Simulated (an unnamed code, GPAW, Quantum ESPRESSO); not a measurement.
# Bands by layer and vacuum level of monolayer Al5BiN4, part 4 of 5

Aim: the bands that angle-resolved photoemission would see on monolayer Al5BiN4, and the vacuum level. Spin–orbit coupling is left out of the bands unless a step names it.

unnamed code, Quantum ESPRESSO 7.5 and GPAW 26.7.0; DFT, PBEsol, plane-wave PAW, default files, scalar-relativistic (the session's first sound run).

So far, work function, upper face (eV): step 3 (relaxation) 4.07.

## Step 4: Layer-resolved bands, DOS and potential (continued)

Share of each shell in the spectrum's area (%), by photon energy:

| shell | 21.2 eV | 60 eV | 600 eV | 1486.7 eV | 8047.8 eV |
| --- | --- | --- | --- | --- | --- |
| Al 3s | 1.1 | 3.3 | 9.4 | 4.4 | 2.4 |
| Al 3p | 0.2 | 4.1 | 4.0 | 0.7 | 0.1 |
| N 2s | 0.0 | 14.8 | 34.4 | 11.6 | 3.7 |
| N 2p | 93.7 | 59.2 | 7.6 | 0.9 | 0.0 |
| Bi 6s | 0.4 | 0.0 | 2.1 | 2.4 | 7.6 |
| Bi 6p | 4.6 | 0.2 | 1.6 | 2.5 | 7.0 |
| Bi 5d | 0.0 | 18.3 | 40.9 | 77.5 | 79.2 |

Cross sections used, in Mb an electron:

| shell | 21.2 eV | 60 eV | 600 eV | 1486.7 eV | 8047.8 eV |
| --- | --- | --- | --- | --- | --- |
| Al 3s | 0.15 | 0.11 | 0.0025 | 3.5e-4 | 4.3e-6 |
| Al 3p | 0.070 | 0.084 | 6.3e-4 | 4.0e-5 | 1.0e-7 |
| N 2s | - | 0.42 | 0.0060 | 5.8e-4 | 4.1e-6 |
| N 2p | 3.1 | 0.61 | 6.8e-4 | 2.8e-5 | 3.6e-8 |
| Bi 6s | 0.44 | 0.022 | 0.0022 | 5.5e-4 | 3.0e-5 |
| Bi 6p | 1.4 | 0.071 | 0.0013 | 3.6e-4 | 1.7e-5 |
| Bi 5d | - | 3.4 | 0.013 | 0.0041 | 7.5e-5 |

Regions along c: top from 17.0 to 24.5 Å, middle from 11.0 to 17.0 Å, bottom from 3.6 to 11.0 Å.

States with weight above 0.08 nearest the zero at K of the zone, within the window kept, -8.0 to 3.4 eV (levels that the program groups as degenerate share a row):

| E (eV) | weight, total | weight, top | weight, middle | weight, bottom |
| --- | --- | --- | --- | --- |
| -3.96 | 1.00 | 0.19 | 0.50 | 0.31 |
| -3.71 | 1.00 | 0.20 | 0.79 | 0.02 |
| -3.69 | 1.00 | 0.03 | 0.84 | 0.13 |
| -3.01 | 1.00 | 0.00 | 0.06 | 0.94 |
| -2.85 | 1.00 | 0.00 | 0.08 | 0.92 |
| -0.11 | 1.00 | 0.02 | 0.07 | 0.91 |
| 0.02 | 1.00 | 0.98 | 0.02 | 0.00 |
| 0.03 | 1.00 | 0.96 | 0.02 | 0.02 |
| 0.99 | 1.00 | 0.99 | 0.01 | 0.00 |
| 3.30 | 1.00 | 0.01 | 0.16 | 0.83 |

States with weight above 0.08 nearest the zero at Γ of the zone, within the window kept, -8.0 to 3.4 eV (levels that the program groups as degenerate share a row):

| E (eV) | weight, total | weight, top | weight, middle | weight, bottom |
| --- | --- | --- | --- | --- |
| -4.64 | 1.00 | 0.37 | 0.38 | 0.25 |
| -3.41 | 1.00 | 0.40 | 0.22 | 0.38 |
| -2.81 | 2.00 | 1.18 | 0.80 | 0.02 |
| -2.69 | 2.00 | 0.45 | 1.22 | 0.33 |
| -2.59 | 1.00 | 0.20 | 0.51 | 0.29 |
| -2.52 | 2.00 | 0.32 | 1.22 | 0.46 |
| -2.36 | 2.00 | 0.08 | 1.67 | 0.24 |
| 1.34 | 1.00 | 0.71 | 0.19 | 0.10 |
| 1.80 | 1.00 | 0.19 | 0.21 | 0.59 |
| 3.09 | 1.00 | 0.23 | 0.55 | 0.18 |

States with weight above 0.08 nearest the zero at M of the zone, within the window kept, -8.0 to 3.4 eV (levels that the program groups as degenerate share a row):

| E (eV) | weight, total | weight, top | weight, middle | weight, bottom |
| --- | --- | --- | --- | --- |
| -4.03 | 1.00 | 0.29 | 0.68 | 0.04 |
| -3.75 | 1.00 | 0.37 | 0.46 | 0.17 |
| -3.34 | 1.00 | 0.14 | 0.76 | 0.11 |
| -3.34 | 1.00 | 0.28 | 0.51 | 0.21 |
| -2.93 | 1.00 | 0.09 | 0.81 | 0.10 |
| -1.48 | 1.00 | 0.96 | 0.04 | 0.00 |
| -0.78 | 1.00 | 0.02 | 0.10 | 0.88 |
| -0.56 | 1.00 | 0.95 | 0.03 | 0.02 |
| 1.43 | 1.00 | 0.12 | 0.64 | 0.24 |
| 2.44 | 1.00 | 0.30 | 0.33 | 0.37 |

The largest force component on a free atom is 0.119 eV/Å. The relaxation held a dispersion term that this run leaves out, so the two needn't agree; the term doesn't enter the levels. The work function differs by 0.07 eV from that of the relaxation's coarser mesh, a measure of the mesh error. At the Fermi level the DOS is 0.88 states/eV a cell, and on the broadened curves Al 3p holds 44 % of the total there.

## Step 5: The same cell in Quantum ESPRESSO

This step: DFT, PBEsol, plane waves, norm-conserving PseudoDojo pseudopotentials, scalar-relativistic (Quantum ESPRESSO 7.5).

The main run's cell is run in Quantum ESPRESSO, with other potentials, to see which digits hang on the program.

Contents of scf.in:

```
&control
  calculation = 'scf'
  prefix = 'pes'
  outdir = './tmp'
  pseudo_dir = './pp'
  tprnfor = .true.
  tefield = .true.
  dipfield = .true.
/
&system
  ibrav = 0
  nat = 10
  ntyp = 3
  ecutwfc = 84.0
  ecutrho = 336.0
  occupations = 'smearing'
  nbnd = 35
  smearing = 'fd'
  degauss = 0.00367
  edir = 3
  emaxpos = 0.98
  eopreg = 0.04
  eamp = 0.0
/
&electrons
  conv_thr = 1e-08
  mixing_beta = 0.3
  electron_maxstep = 120
  mixing_mode = 'local-TF'
/
ATOMIC_SPECIES
Al 26.9815 Al.upf
N 14.0070 N.upf
Bi 208.9804 Bi.upf
CELL_PARAMETERS angstrom
 3.095301904 -0.000000000 -0.000000000
 -1.547650952 2.680610081 -0.000000000
 -0.000000000 -0.000000000 28.019014342
ATOMIC_POSITIONS crystal
Al 0.666666667 0.333333333 0.729981137
N 0.666666667 0.333333333 0.661906377
Al 0.333333333 0.666666667 0.640286069
N 0.333333333 0.666666667 0.572802990
Al -0.000000000 0.000000000 0.550745107
N 0.000000000 -0.000000000 0.483305930
Al 0.666666667 0.333333333 0.461281612
N 0.666666667 0.333333333 0.393848928
Al 0.333333333 0.666666667 0.371422131
Bi 0.333333333 0.666666667 0.272102536
K_POINTS automatic
18 18 1 0 0 0
```

Command:

```console
$ OMP_NUM_THREADS=1 mpirun -n 4 pw.x -nk 4 -in scf.in > scf.out
```

Numbers of over 12 decimals in the logs are rounded to 6 here.

The log of the run:

```text
Program PWSCF v.7.5 starts

     This program is part of the open-source Quantum ESPRESSO suite
     for quantum simulation of materials; please cite
         "P. Giannozzi et al., J. Phys.:Condens. Matter 21 395502 (2009);
         "P. Giannozzi et al., J. Phys.:Condens. Matter 29 465901 (2017);
         "P. Giannozzi et al., J. Chem. Phys. 152 154105 (2020);
          URL
     in publications or presentations arising from this work. More details at

     Parallel version (MPI & OpenMP), running on       4 processor cores
     Number of MPI processes:                 4
     Threads/MPI process:                     1

     MPI processes distributed on     1 nodes
     212694 MiB available memory on the printing compute node when the environment starts

     Current dimensions of program PWSCF are:
     Max number of different atomic species (ntypx) = 10
     Max number of k-points (npk) =  40000
     Max angular momentum in pseudopotentials (lmaxx) =  4
     Presently no symmetry can be used with electric field

     K-points division:     npool     =       4
     Subspace diagonalization in iterative solution of the eigenvalue problem:
     a serial algorithm will be used

     G-vector sticks info
     --------------------
     sticks:   dense  smooth     PW     G-vecs:    dense   smooth      PW
     Sum         793     793    253               162945   162945   28613

     Using Slab Decomposition

     bravais-lattice index     =            0
     lattice parameter (alat)  =       5.8493  a.u.
     unit-cell volume          =    1568.8670 (a.u.)^3
     number of atoms/cell      =           10
     number of atomic types    =            3
     number of electrons       =        50.00
     number of Kohn-Sham states=           35
     kinetic-energy cutoff     =      84.0000  Ry
     charge density cutoff     =     336.0000  Ry
     scf convergence threshold =      1.0E-08
     mixing beta               =       0.3000
     number of iterations used =            8  local-TF  mixing
     Exchange-correlation= PBESOL
                           (   1   4  10   8   0   0   0)

     celldm(1)=   5.849273  celldm(2)=   0.000000  celldm(3)=   0.000000
     celldm(4)=   0.000000  celldm(5)=   0.000000  celldm(6)=   0.000000

     crystal axes: (cart. coord. in units of alat)
               a(1) = (   1.000000  -0.000000  -0.000000 )
               a(2) = (  -0.500000   0.866025  -0.000000 )
               a(3) = (  -0.000000  -0.000000   9.052110 )

     reciprocal axes: (cart. coord. in units 2 pi/alat)
               b(1) = (  1.000000  0.577350  0.000000 )
               b(2) = (  0.000000  1.154701  0.000000 )
               b(3) = (  0.000000  0.000000  0.110471 )

     PseudoPot. # 1 for Al read from file:
     ./pp/Al.upf
     Pseudo is Norm-conserving + core correction, Zval =  3.0
[...]
negative rho (up, down):  1.309E-05 0.000E+00

     Adding external electric field

     Computed dipole along edir(3) :
        Dipole                0.0499 Ry au,          0.1267 Debye
        Dipole field          0.0004 Ry au,

        Potential amp.       -0.0406 Ry
        Total length         50.8303 bohr

     Starting wfcs are   45 randomized atomic wfcs

     Self-consistent Calculation

     iteration #  1     ecut=    84.00 Ry     beta= 0.30
     Davidson diagonalization with overlap
     ethr =  1.00E-02,  avg # of iterations =  3.9

     Adding external electric field

     Computed dipole along edir(3) :
        Dipole                0.0511 Ry au,          0.1300 Debye
        Dipole field          0.0004 Ry au,

        Potential amp.       -0.0416 Ry
        Total length         50.8303 bohr

     total energy              =    -270.72467228 Ry
     estimated scf accuracy    <       4.24491301 Ry

     iteration #  2     ecut=    84.00 Ry     beta= 0.30
     Davidson diagonalization with overlap
     ethr =  8.49E-03,  avg # of iterations =  1.0

     Adding external electric field

     Computed dipole along edir(3) :
        Dipole                0.0542 Ry au,          0.1376 Debye
        Dipole field          0.0004 Ry au,

        Potential amp.       -0.0441 Ry
        Total length         50.8303 bohr

     total energy              =    -270.25942147 Ry
     estimated scf accuracy    <       2.25182904 Ry

     iteration #  3     ecut=    84.00 Ry     beta= 0.30
     Davidson diagonalization with overlap
     ethr =  4.50E-03,  avg # of iterations =  2.0

[...]
total energy              =    -270.51741434 Ry
     estimated scf accuracy    <       0.60973530 Ry

[...]
negative rho (up, down):  7.440E-06 0.000E+00

[...]
negative rho (up, down):  2.401E-05 0.000E+00

[...]
negative rho (up, down):  3.949E-05 0.000E+00

[...]
negative rho (up, down):  3.419E-05 0.000E+00

[...]
ethr =  5.15E-09,  avg # of iterations =  2.9

     Adding external electric field

     Computed dipole along edir(3) :
        Dipole                0.0360 Ry au,          0.0914 Debye
        Dipole field          0.0003 Ry au,

        Potential amp.       -0.0293 Ry
        Total length         50.8303 bohr

     total energy              =    -270.48966626 Ry
     estimated scf accuracy    <       0.00000031 Ry

     iteration # 24     ecut=    84.00 Ry     beta= 0.30
     Davidson diagonalization with overlap
     ethr =  6.20E-10,  avg # of iterations =  2.0

     Adding external electric field

     Computed dipole along edir(3) :
        Dipole                0.0359 Ry au,          0.0913 Debye
        Dipole field          0.0003 Ry au,

        Potential amp.       -0.0293 Ry
        Total length         50.8303 bohr

     total energy              =    -270.48966633 Ry
     estimated scf accuracy    <       0.00000009 Ry

     iteration # 25     ecut=    84.00 Ry     beta= 0.30
     Davidson diagonalization with overlap
```

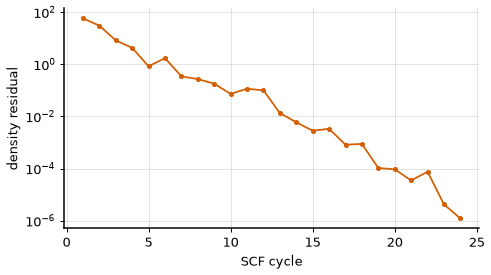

Residual by cycle in this run.

The run was cut off at its time limit.

After 24 cycles the residual stands at 1.2e-6.

[end of part 4 of 5]

[Logs are printed without paths, hosts, clocks, repeated set-up lines and the standing remarks that a program may print on its own settings, such as how far it seeks lower states.]

[Hosts, paths, dates, database ids (printed as entryN), source tags and the programs' standing remarks are cut or masked in the printed files.]

[Maps of the electrostatic potential energy from the unnamed code leave out the sawtooth potential of an applied field or a dipole correction, so their vacuum need not be flat; work functions include it.]
